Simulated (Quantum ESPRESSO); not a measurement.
**Germanium (Fd-3m): zone-centre phonons**

Which modes does Germanium (Fd-3m) have at the zone centre?

Method: DFT PBEsol, scalar-relativistic, plane waves, PseudoDojo norm-conserving pseudopotentials, in Quantum ESPRESSO 7.5.

## (1) Starting point

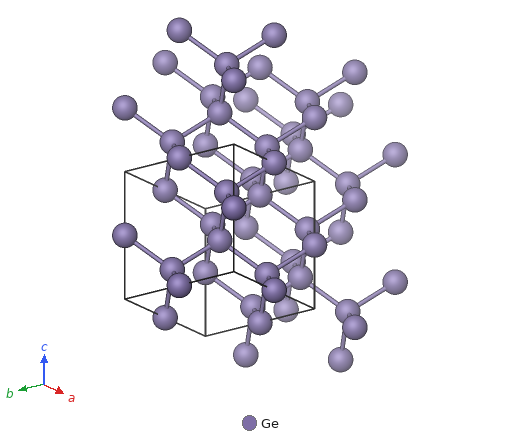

The starting structure, seen from a free direction (germanium purple). 2×1×2 cells are drawn. This picture shows the conventional cell, with its axes. Some periodic images of atoms are drawn too.

## (2) A probe with smearing

A cheap run with smearing and empty bands tells whether the crystal has a gap, which decides between fixed occupations and smearing later on.

Contents of probe.in:

```
&CONTROL
  calculation = 'scf'
  prefix      = 'x'
  outdir      = './tmp'
  pseudo_dir  = './pseudo'
  tprnfor     = .true.
  tstress     = .true.
  verbosity   = 'high'
/
&SYSTEM
  ibrav       = 0
  nat         = 2
  ntyp        = 1
  ecutwfc     = 86.0
  occupations = 'smearing'
  smearing    = 'gaussian'
  degauss     = 0.01
/
&ELECTRONS
  conv_thr         = 1.0d-07
  mixing_beta      = 0.7
  electron_maxstep = 100
/
ATOMIC_SPECIES
 Ge     72.6300  Ge.upf
CELL_PARAMETERS angstrom
    -2.828910000    0.000000000    2.828910000
     0.000000000    2.828910000    2.828910000
    -2.828910000    2.828910000    0.000000000
ATOMIC_POSITIONS crystal
 Ge     0.500000000   0.500000000   0.500000000
 Ge     0.250000000   0.250000000   0.250000000
K_POINTS automatic
 6 6 6 0 0 0
```

Launch:

```console
OMP_NUM_THREADS=1 mpirun -n 4 pw.x -nk 4 -in probe.in > probe.out
```

Output:

```text
[banners, grids, parts of the stress and lines that vanish by symmetry left out]
Program PWSCF v.7.5
     Message from routine setup:
     using ibrav=0 with symmetry is DISCOURAGED, use correct ibrav instead
[...]
kinetic-energy cutoff     =      86.0000  Ry
     charge density cutoff     =     344.0000  Ry
     scf convergence threshold =      1.0E-07
[...]
Exchange-correlation= PBESOL
                           (   1   4  10   8   0   0   0)
[...]
48 Sym. Ops., with inversion, found (24 have fractional translation)
[...]
(     0          1          0      )
                  (     0          0          1      )
[...]
(  0.0000000  1.0000000  0.0000000 )
                  ( -0.0000000 -0.0000000  1.0000000 )
[...]
(     1          0         -1      )
[...]
(     0          1         -1      )       (  0.2500000 )
                  (     0          1          0      )       (  0.2500000 )
[...]
( -1.0000000  0.0000000  0.0000000 )       (  0.3535534 )
                  (  0.0000000  1.0000000 -0.0000000 )       (  0.3535534 )
[...]
number of k points=    16  Gaussian smearing, width (Ry)=  0.0100
[...]
End of self-consistent calculation
[...]
the Fermi energy is     9.4420 ev
!    total energy              =    -356.80373785 Ry
[...]
convergence has been achieved in   5 iterations
[...]
atom    1 type  1   force =    -0.00000000   -0.00000000   -0.00000000
     atom    2 type  1   force =     0.00000000    0.00000000    0.00000000
[...]
Total force =     0.000000     Total SCF correction =     0.000000
[...]
total   stress  (Ry/bohr**3)                   (kbar)     P=        7.29
[...]
XML data file, charge density, pseudopotentials, collected wavefunctions

   JOB DONE.
```

Wall time 4.6 s (4 MPI ranks of Arm Neoverse V2, shared host).

This step gave:

```yaml
volume_per_atom: 22.64 Å³
pressure: 0.729 GPa
gap_on_the_k_mesh: 0 eV
```

No gap opens on this mesh, so smearing is kept; the start stands at 0.73 GPa.

## (3) Relaxing the cell and atoms

The relaxation runs at a cutoff a fifth above that of the response, since stress converges more slowly with the basis than frequencies do. Forces and stress are brought to rest with tight thresholds.

Contents of relax.in:

```
&CONTROL
  calculation   = 'vc-relax'
  prefix        = 'x'
  outdir        = './tmp'
  pseudo_dir    = './pseudo'
  tprnfor       = .true.
  tstress       = .true.
  forc_conv_thr = 2.0d-05
  etot_conv_thr = 1.0d-07
  nstep         = 40
/
&SYSTEM
  ibrav       = 0
  nat         = 2
  ntyp        = 1
  ecutwfc     = 103
  occupations = 'smearing'
  smearing    = 'mv'
  degauss     = 0.02
/
&ELECTRONS
  conv_thr         = 1.0d-11
  mixing_beta      = 0.7
  electron_maxstep = 100
/
&IONS
/
&CELL
  press_conv_thr = 0.2
/
ATOMIC_SPECIES
 Ge     72.6300  Ge.upf
CELL_PARAMETERS angstrom
    -2.828910000    0.000000000    2.828910000
     0.000000000    2.828910000    2.828910000
    -2.828910000    2.828910000    0.000000000
ATOMIC_POSITIONS crystal
 Ge     0.500000000   0.500000000   0.500000000
 Ge     0.250000000   0.250000000   0.250000000
K_POINTS automatic
 12 12 12 0 0 0
```

Launch:

```console
OMP_NUM_THREADS=1 mpirun -n 4 pw.x -nk 4 -in relax.in > relax.out
```

Output:

```text
[banners, grids, parts of the stress and lines that vanish by symmetry left out]
[banner, memory and clock lines left out]
Program PWSCF v.7.5

[...]
kinetic-energy cutoff     =     103.0000  Ry
     charge density cutoff     =     412.0000  Ry
     scf convergence threshold =      1.0E-11
[...]
energy convergence thresh.=      1.0E-07
     force convergence thresh. =      2.0E-05
     press convergence thresh. =      2.0E-01
     Exchange-correlation= PBESOL
                           (   1   4  10   8   0   0   0)
[...]
48 Sym. Ops., with inversion, found (24 have fractional translation)
[...]
number of k points=    72  Marzari-Vanderbilt smearing, width (Ry)=  0.0200
[...]
End of self-consistent calculation
[...]
the Fermi energy is     9.4248 ev
!    total energy              =    -356.80700998 Ry
[...]
convergence has been achieved in   8 iterations
[...]
atom    1 type  1   force =     0.00000000    0.00000000    0.00000000
     atom    2 type  1   force =     0.00000000    0.00000000    0.00000000
     Total force =     0.000000     Total SCF correction =     0.000000
[...]
total   stress  (Ry/bohr**3)                   (kbar)     P=        6.52
[...]
number of bfgs steps    =   0
[...]
CELL_PARAMETERS (angstrom)
[...]
ATOMIC_POSITIONS (crystal)
Ge               0.5000000000        0.5000000000        0.5000000000
Ge               0.2500000000        0.2500000000        0.2500000000
[...]
New effective cutoffs (rho, wfc):  410.75  102.77
[...]
End of self-consistent calculation
[...]
the Fermi energy is     9.3740 ev
!    total energy              =    -356.80704709 Ry
[...]
convergence has been achieved in   5 iterations
[...]
atom    1 type  1   force =    -0.00000000    0.00000000   -0.00000000
     atom    2 type  1   force =     0.00000000    0.00000000   -0.00000000
     Total force =     0.000000     Total SCF correction =     0.000000
[...]
total   stress  (Ry/bohr**3)                   (kbar)     P=        4.23
[...]
number of bfgs steps    =   1
[...]
CELL_PARAMETERS (angstrom)
[...]
ATOMIC_POSITIONS (crystal)
Ge               0.5000000000        0.5000000000        0.5000000000
Ge               0.2500000000        0.2500000000        0.2500000000
[...]
New effective cutoffs (rho, wfc):  409.75  102.52
[...]
End of self-consistent calculation
[...]
the Fermi energy is     9.3185 ev
!    total energy              =    -356.80706975 Ry
[...]
convergence has been achieved in   7 iterations
[...]
atom    1 type  1   force =     0.00000000   -0.00000000    0.00000000
     atom    2 type  1   force =    -0.00000000    0.00000000    0.00000000
     Total force =     0.000000     Total SCF correction =     0.000000
[...]
total   stress  (Ry/bohr**3)                   (kbar)     P=        1.74
[...]
number of bfgs steps    =   2
[...]
CELL_PARAMETERS (angstrom)
[...]
ATOMIC_POSITIONS (crystal)
[...]
New effective cutoffs (rho, wfc):  409.06  102.35
[...]
End of self-consistent calculation
[...]
the Fermi energy is     9.2797 ev
!    total energy              =    -356.80707445 Ry
[...]
convergence has been achieved in   6 iterations
[...]
atom    1 type  1   force =    -0.00000000   -0.00000000    0.00000000
     atom    2 type  1   force =    -0.00000000    0.00000000   -0.00000000
     Total force =     0.000000     Total SCF correction =     0.000000
[...]
total   stress  (Ry/bohr**3)                   (kbar)     P=        0.02
[...]
number of bfgs steps    =   3
[...]
small trust_radius: resetting bfgs history
[...]
CELL_PARAMETERS (angstrom)
[...]
ATOMIC_POSITIONS (crystal)
[...]
New effective cutoffs (rho, wfc):  409.05  102.35
[...]
End of self-consistent calculation
[...]
the Fermi energy is     9.2795 ev
!    total energy              =    -356.80707445 Ry
[...]
convergence has been achieved in   3 iterations
[...]
atom    1 type  1   force =    -0.00000000    0.00000000   -0.00000000
     atom    2 type  1   force =     0.00000000   -0.00000000   -0.00000000
     Total force =     0.000000     Total SCF correction =     0.000000
[...]
total   stress  (Ry/bohr**3)                   (kbar)     P=        0.02
[...]
bfgs converged in   5 scf cycles and   4 bfgs steps
[...]
End of BFGS Geometry Optimization
     Final enthalpy           =    -356.8070744508 Ry
     File ./tmp/x.bfgs deleted, as requested
[...]
CELL_PARAMETERS (angstrom)
[...]
ATOMIC_POSITIONS (crystal)
Ge               0.5000000000        0.5000000000        0.5000000000
Ge               0.2500000000        0.2500000000        0.2500000000
[...]
Final scf calculation at the relaxed structure.
[...]
kinetic-energy cutoff     =     103.0000  Ry
     charge density cutoff     =     412.0000  Ry
     scf convergence threshold =      1.0E-13
[...]
press convergence thresh. =      2.0E-01
     Exchange-correlation= PBESOL
                           (   1   4  10   8   0   0   0)
[...]
48 Sym. Ops., with inversion, found (24 have fractional translation)
[...]
number of k points=    72  Marzari-Vanderbilt smearing, width (Ry)=  0.0200
[...]
End of self-consistent calculation
[...]
the Fermi energy is     9.2795 ev
!    total energy              =    -356.80707493 Ry
[...]
convergence has been achieved in  11 iterations
[...]
atom    1 type  1   force =     0.00000000    0.00000000   -0.00000000
     atom    2 type  1   force =     0.00000000   -0.00000000    0.00000000
     Total force =     0.000000     Total SCF correction =     0.000000
[...]
total   stress  (Ry/bohr**3)                   (kbar)     P=        0.02
[...]
XML data file, charge density, pseudopotentials, collected wavefunctions
```

Wall time 2.9 min (4 MPI ranks).

The steps of the relaxation:

```tsv
step	energy less that of the first step (eV)	largest force (eV/Å)	pressure (GPa)	volume (Å³)
1	0.0000	0.0000	0.65	45.28
2	-0.0005	0.0000	0.42	45.43
3	-0.0008	0.0000	0.17	45.59
4	-0.0009	0.0000	0.00	45.71
5	-0.0009	0.0000	0.00	45.71
6	-0.0009	0.0000	0.00	45.71
```

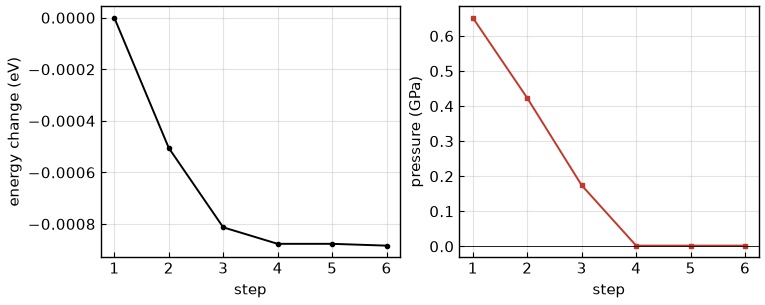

Energy and pressure along the relaxation.

```tsv
conventional cell, symmetrised	before	after	change
a (Å)	5.658	5.676	+0.3 %
b (Å)	5.658	5.676	+0.3 %
c (Å)	5.658	5.676	+0.3 %
volume (Å³/atom)	22.64	22.86	+1.0 %
```

The relaxed structure:

```cif
data_structure
_symmetry_space_group_name_H-M 'P 1'
_symmetry_Int_Tables_number 1
_cell_length_a 4.0134
_cell_length_b 4.0134
_cell_length_c 4.0134
_cell_angle_alpha 60.000
_cell_angle_beta 60.000
_cell_angle_gamma 60.000
_cell_volume 45.71
loop_
_atom_site_label
_atom_site_type_symbol
_atom_site_fract_x
_atom_site_fract_y
_atom_site_fract_z
_atom_site_occupancy
Ge1 Ge 0.50000 0.50000 0.50000 1
Ge2 Ge 0.25000 0.25000 0.25000 1
```

The last row of the table of steps is pw.x's closing run on a basis chosen anew for the final cell, so its energy can jump.

Numbers from this step:

* volume per atom: 22.86 Å³
* pressure: 0.002 GPa

The volume changes by +1.0 % from the cell with which this run began.

## (4) Self-consistent run for the response

The response is built on this ground state, so it is converged far tighter than an energy would need. Smearing stays on, as the first look found no gap above 0.3 eV.

Contents of scf.in:

```
&CONTROL
  calculation = 'scf'
  prefix      = 'x'
  outdir      = './tmp'
  pseudo_dir  = './pseudo'
  tprnfor     = .true.
  tstress     = .true.
/
&SYSTEM
  ibrav       = 0
  nat         = 2
  ntyp        = 1
  ecutwfc     = 86.0
  occupations = 'smearing'
  smearing    = 'mv'
  degauss     = 0.02
/
&ELECTRONS
  conv_thr         = 1.0d-12
  mixing_beta      = 0.7
  electron_maxstep = 100
/
ATOMIC_SPECIES
 Ge     72.6300  Ge.upf
CELL_PARAMETERS angstrom
    -2.837919481    0.000000000    2.837919481
     0.000000000    2.837919481    2.837919481
    -2.837919481    2.837919481    0.000000000
ATOMIC_POSITIONS crystal
 Ge     0.500000000   0.500000000   0.500000000
 Ge     0.250000000   0.250000000   0.250000000
K_POINTS automatic
 12 12 12 0 0 0
```

Launch:

```console
OMP_NUM_THREADS=1 mpirun -n 4 pw.x -nk 4 -in scf.in > scf.out
```

Output:

```text
[banners, grids, parts of the stress and lines that vanish by symmetry left out]
[banner, memory and clock lines left out]
Program PWSCF v.7.5

[...]
kinetic-energy cutoff     =      86.0000  Ry
     charge density cutoff     =     344.0000  Ry
     scf convergence threshold =      1.0E-12
[...]
Exchange-correlation= PBESOL
                           (   1   4  10   8   0   0   0)
[...]
48 Sym. Ops., with inversion, found (24 have fractional translation)
[...]
number of k points=    72  Marzari-Vanderbilt smearing, width (Ry)=  0.0200
[...]
End of self-consistent calculation
[...]
the Fermi energy is     9.2795 ev
!    total energy              =    -356.80705534 Ry
[...]
convergence has been achieved in   9 iterations
[...]
atom    1 type  1   force =    -0.00000000   -0.00000000   -0.00000000
     atom    2 type  1   force =    -0.00000000    0.00000000   -0.00000000
     Total force =     0.000000     Total SCF correction =     0.000000
[...]
total   stress  (Ry/bohr**3)                   (kbar)     P=       -0.03
[...]
XML data file, charge density, pseudopotentials, collected wavefunctions
```

Run time: 23 s. Hardware: 4 MPI ranks.

This step gave:

```yaml
pressure: -0.003000 GPa
```

The cell stands at -0.0030 GPa, close enough for phonons.

## (5) Zone-centre response

At q = 0 one unit cell holds all displacements; symmetry groups them into irreducible representations that are solved one by one. With smeared occupations no response to a homogeneous field can be asked.

Contents of ph.in:

```
phonons
&INPUTPH
  prefix       = 'x'
  outdir       = './tmp'
  fildyn       = 'g.dyn'
  tr2_ph       = 1.0d-18
  alpha_mix(1) = 0.4
  nmix_ph      = 8
/
0.000000000000 0.000000000000 0.000000000000
```

Launch:

```console
OMP_NUM_THREADS=1 mpirun -n 4 ph.x -nk 4 -in ph.in > ph.out
```

Output:

```text
[banners, grids, parts of the stress and lines that vanish by symmetry left out]
[banner, memory and clock lines left out]
Program PHONON v.7.5

     ./tmp/x.save/

     IMPORTANT: XC functional enforced from input :
     Exchange-correlation= PBESOL
                           (   1   4  10   8   0   0   0)
     Any further DFT definition will be discarded
     Please, verify this is what you really want

     G-vector sticks info

     Reading collected, re-writing distributed wavefunctions in ./tmp/

     Number and degeneracy of irreps per q-point
       N         xq(1)         xq(2)         xq(3)   N irreps
       1   0.000000000   0.000000000   0.000000000       2
        3   3

     Calculation of q =    0.0000000   0.0000000   0.0000000

     phonons

     bravais-lattice index     =            0
     lattice parameter (alat)  =       7.5843  a.u.
     unit-cell volume          =     308.4799 (a.u.)^3
     number of atoms/cell      =            2
     number of atomic types    =            1
     kinetic-energy cut-off    =      86.0000  Ry
     charge density cut-off    =     344.0000  Ry
     convergence threshold     =      1.0E-18
     beta                      =       0.4000
     number of iterations used =            8
     Exchange-correlation= PBESOL
                           (   1   4  10   8   0   0   0)

     celldm(1)=    7.58427  celldm(2)=    0.00000  celldm(3)=    0.00000
     celldm(4)=    0.00000  celldm(5)=    0.00000  celldm(6)=    0.00000

     crystal axes: (cart. coord. in units of alat)
               a(1) = ( -0.7071  0.0000  0.7071 )
               a(2) = (  0.0000  0.7071  0.7071 )
               a(3) = ( -0.7071  0.7071  0.0000 )

     reciprocal axes: (cart. coord. in units 2 pi/alat)
               b(1) = ( -0.7071 -0.7071  0.7071 )
               b(2) = (  0.7071  0.7071  0.7071 )
               b(3) = ( -0.7071  0.7071 -0.7071 )

     Atoms inside the unit cell:

     Cartesian axes

     site n.  atom      mass           positions (alat units)
        1  Ge     72.6300   tau(    1) = (   -0.70711    0.70711    0.70711  )
        2  Ge     72.6300   tau(    2) = (   -0.35355    0.35355    0.35355  )

     Computing dynamical matrix for
                    q = (   0.0000000   0.0000000   0.0000000 )

     49 Sym.Ops. (with q -> -q+G )

     G cutoff =  501.2179  (  33223 G-vectors)     FFT grid: ( 48, 48, 48)

     number of k points=    72  Marzari-Vanderbilt smearing, width (Ry)=  0.0200
                       cart. coord. in units 2pi/alat
        k(    1) = (   0.0000000   0.0000000   0.0000000), wk =   0.0011574
        k(    2) = (  -0.0589256   0.0589256  -0.0589256), wk =   0.0092593
        k(    3) = (  -0.1178511   0.1178511  -0.1178511), wk =   0.0092593
        [... further k-points left out ...]

     PseudoPot. # 1 for Ge read from file:
     ./pseudo/Ge.upf
     Pseudo is Norm-conserving + core correction, Zval = 14.0
     Using radial grid of 1560 points,  6 beta functions with:
                l(1) =   0
                l(2) =   0
                l(3) =   1
                l(4) =   1
                l(5) =   2
                l(6) =   2

     Mode symmetry, O_h (m-3m)  point group:

     Atomic displacements:
     There are    2 irreducible representations

     Representation     1      3 modes -  To be done

     Representation     2      3 modes -  To be done

     Alpha used in Ewald sum =   2.8000

     Representation #   1 modes #   1   2   3

     Self-consistent Calculation
      iter #   1   av.it.:  10.9
      thresh= 1.000E-02 alpha_mix =  0.400 |ddv_scf|^2 =  3.282E-06
      iter #   2   av.it.:  16.3
      thresh= 1.812E-04 alpha_mix =  0.400 |ddv_scf|^2 =  7.124E-08
      iter #   3   av.it.:  16.5
      thresh= 2.669E-05 alpha_mix =  0.400 |ddv_scf|^2 =  2.225E-09
      iter #   4   av.it.:  15.6
      thresh= 4.717E-06 alpha_mix =  0.400 |ddv_scf|^2 =  3.925E-11
      iter #   5   av.it.:  15.4
      thresh= 6.265E-07 alpha_mix =  0.400 |ddv_scf|^2 =  3.043E-12
      iter #   6   av.it.:  16.0
      thresh= 1.744E-07 alpha_mix =  0.400 |ddv_scf|^2 =  1.050E-13
      iter #   7   av.it.:  16.6
      thresh= 3.240E-08 alpha_mix =  0.400 |ddv_scf|^2 =  2.247E-15
      iter #   8   av.it.:  15.9
      thresh= 4.741E-09 alpha_mix =  0.400 |ddv_scf|^2 =  8.328E-17
      iter #   9   av.it.:  16.2
      thresh= 9.126E-10 alpha_mix =  0.400 |ddv_scf|^2 =  3.629E-18
      iter #  10   av.it.:  17.3
      thresh= 1.905E-10 alpha_mix =  0.400 |ddv_scf|^2 =  1.625E-20

     End of self-consistent calculation

     Convergence has been achieved

     Representation #   2 modes #   4   5   6

     Self-consistent Calculation
      iter #   1   av.it.:  10.8
      thresh= 1.000E-02 alpha_mix =  0.400 |ddv_scf|^2 =  2.442E-06
      iter #   2   av.it.:  16.3
      thresh= 1.563E-04 alpha_mix =  0.400 |ddv_scf|^2 =  5.374E-08
      iter #   3   av.it.:  16.4
      thresh= 2.318E-05 alpha_mix =  0.400 |ddv_scf|^2 =  2.846E-09
      iter #   4   av.it.:  15.9
      thresh= 5.335E-06 alpha_mix =  0.400 |ddv_scf|^2 =  2.031E-11
      iter #   5   av.it.:  15.1
      thresh= 4.507E-07 alpha_mix =  0.400 |ddv_scf|^2 =  3.119E-12
      iter #   6   av.it.:  16.2
      thresh= 1.766E-07 alpha_mix =  0.400 |ddv_scf|^2 =  4.505E-14
      iter #   7   av.it.:  16.9
      thresh= 2.123E-08 alpha_mix =  0.400 |ddv_scf|^2 =  2.703E-16
      iter #   8   av.it.:  14.9
      thresh= 1.644E-09 alpha_mix =  0.400 |ddv_scf|^2 =  7.518E-17
      iter #   9   av.it.:  16.6
      thresh= 8.671E-10 alpha_mix =  0.400 |ddv_scf|^2 =  3.586E-19

     End of self-consistent calculation

     Convergence has been achieved

     Number of q in the star =    1
     List of q in the star:
          1   0.000000000   0.000000000   0.000000000

     Diagonalizing the dynamical matrix

     q = (    0.000000000   0.000000000   0.000000000 )

 **************************************************************************
     freq (    1) =      -0.472089 [THz] =     -15.747193 [cm-1]
     freq (    2) =      -0.472089 [THz] =     -15.747193 [cm-1]
     freq (    3) =      -0.472089 [THz] =     -15.747193 [cm-1]
     freq (    4) =       8.382441 [THz] =     279.608127 [cm-1]
     freq (    5) =       8.382441 [THz] =     279.608127 [cm-1]
     freq (    6) =       8.382441 [THz] =     279.608127 [cm-1]
 **************************************************************************

     Mode symmetry, O_h (m-3m)  point group:

     freq (   1-   3) =        -15.7  [cm-1]   --> T_1u G_15  G_4- I
     freq (   4-   6) =        279.6  [cm-1]   --> T_2g G_25' G_5+ R
```

It took 8.3 min on 4 MPI ranks; 33 min of CPU time.

Numbers from this step:

```
largest acoustic frequency at the zone centre before the sum rule : -15.75 cm⁻¹
highest optical zone-centre mode (no LO-TO term)                  : 279.6 cm⁻¹
lowest optical zone-centre mode                                   : 279.6 cm⁻¹
```

The acoustic modes at Γ come out as far as 15.8 cm⁻¹ from zero, where they should vanish, a sizeable error of basis and grid or of the response kernel of this functional.

(Part 1 of 2 ends here.)

[Host names and launcher messages were left out of these logs when they were recorded.]

[Logs are printed without paths, hosts, clocks, repeated set-up lines and the standing remarks that a program may print on its own settings, such as how far it seeks lower states.]

[Hosts, paths, dates, database ids (printed as entryN), source tags and the programs' standing remarks are cut or masked in the printed files.]
